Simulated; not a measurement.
# Resistivity of TaC from phonon scattering

TaC in the cubic space group Fm3̄m, with a = 4.476 Å. Computed with PBE: phonons by linear response on 6 × 6 × 6 wavevectors and couplings interpolated to a 40 × 40 × 40 mesh, at the computed lattice constants.

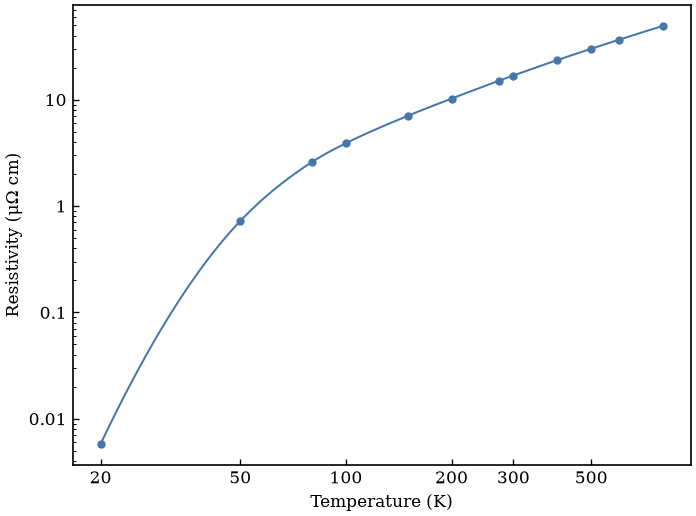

At 300 K scattering by phonons gives 16.9 μΩ cm. Above room temperature the resistivity rises as T to the power 1.09, almost in proportion to T. Between 20 and 50 K the resistivity rises as T to the power 5.3: fewer phonons are excited, and those that are scatter electrons through small angles. Between the two finest meshes of electron states the value at 300 K still changes by 3 %. Impurities, defects and surfaces, which add to the resistivity of a real sample, are left out.

Spin–orbit coupling is left out; with Ta in the crystal it can change these values noticeably.

Run time: 3.2 min on 1 × NVIDIA GB200 (shared by up to 2 runs) with 16 threads of Arm Neoverse V2, shared host (DFPT phonons and electron-phonon coupling, PBE, TaC, 2 atoms, k-mesh 24×24×24, cutoff 420 eV, q-mesh 6×6×6, dense mesh 40×40×40).
